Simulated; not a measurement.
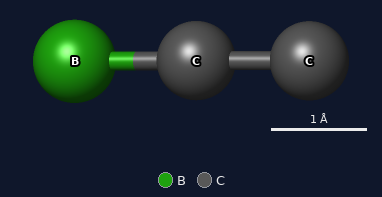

Fig. 1: The structure (ball-and-stick view, seen at a tilt). Bond lengths as drawn: B–C 1.37 Å and C–C 1.28 Å.

## Single-point calculation, with input and output: C$_{2}$B (charge −1)

- system: C$_{2}$B, charge −1, multiplicity 3
- method: UKS PBE0-D4/def2-TZVPD

The geometry comes from this level: PBE0-D4/def2-TZVP.

The input
```yaml
crystal:
  periodic: [false, false, false]
  atoms:
    - {symbol: B, position_ang: [-1.023817, 0.851417, 0.148522]}
    - {symbol: C, position_ang: [0.026549, -0.017868, -0.003460]}
    - {symbol: C, position_ang: [0.997278, -0.833559, -0.145062]}
basis:
  gaussian: {orbitals: def2-TZVPD}
total_charge: -1
magnetization: {spin_polarized: true, initial_magnetization: 2}
hamiltonian: {xc: pbe0, dispersion: d4}
scf: {omitted_lower_state_checks: [starts]}
output: {orbitals: {seedname: orbitals}}
```

Command:
```bash
dft run in.yaml --threads 4 --pin off --events-out ev --progress --plain --max-ram 3916MiB
```

The program's output
```
Functional definition: PBE0
  name "PBE0"
  cite "Adamo & Barone, J. Chem. Phys. 110, 6158 (1999) doi:10.1063/1.478522"
  cite "Perdew, Burke & Ernzerhof, Phys. Rev. Lett. 77, 3865 (1996) doi:10.1103/PhysRevLett.77.3865"
  parent pbe
  parameter a = 0.25
  parameter kappa = 0.804
  parameter beta = 0.06672455060314922
  exchange = (1 - a)*pbe_x(kappa = kappa, mu = beta*pi^2/3) + a*exact_x
  correlation = pbe_c(beta = beta)
these checks for a lower state are left out or cut short: starts
513 factors; their error is unknown
mean field evaluation 1: about -2740.0202 eV, gradient 1.4e1 eV
mean field evaluation 2: about -2737.4032 eV, gradient 2.5e1 eV
mean field evaluation 4: about -2741.3292 eV, gradient 2.9e0 eV
mean field evaluation 8: about -2741.4251 eV, gradient 1.9e-1 eV
mean field evaluation 16: about -2741.4258 eV, gradient 3.2e-4 eV
mean field -2741.42578058 eV, -100.7455392311 hartree, gradient 8.4e-6 eV, S^2 2.033198; 0 other end points of the search recorded, 0 dependent functions left out
reference -2741.42580809 eV, -100.7455402423 hartree; 10, 8 occupied and 101, 103 virtual orbitals, 513 factors
Total energy: -2741.48003725 eV, -100.7475331270 hartree
Checks for a lower state left out: starts
```

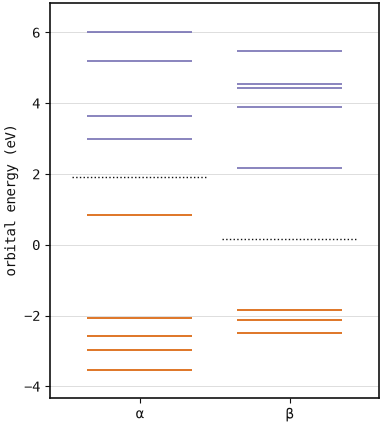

Fig. 2: Orbital energies near the frontier for α and β spins; the dotted line parts filled from empty levels, and levels within 0.02 eV of each other stand side by side. α: highest filled 0.84 eV, lowest empty 2.98 eV, 2.14 eV apart; β: highest filled −1.85 eV, lowest empty 2.17 eV, 4.02 eV apart.

Summary

```tsv
quantity	value
outcome	converged
total energy	−2741.4800 eV
mean-field energy	−2741.4258 eV
dispersion energy	−0.0542 eV
⟨S²⟩	2.033
SCF solution under orbital rotations	stable
HOMO (either spin)	0.84 eV
LUMO (either spin)	2.17 eV
hardware	4 threads of Arm Neoverse V1, 23 GiB of memory available, shared host
wall time	2.5 s (CPU time 9.2 s)
peak memory	0.2 GiB
```

The highest filled orbital lies above zero: either the extra electron isn't bound at this level, or the self-interaction error of the functional lifts the level.
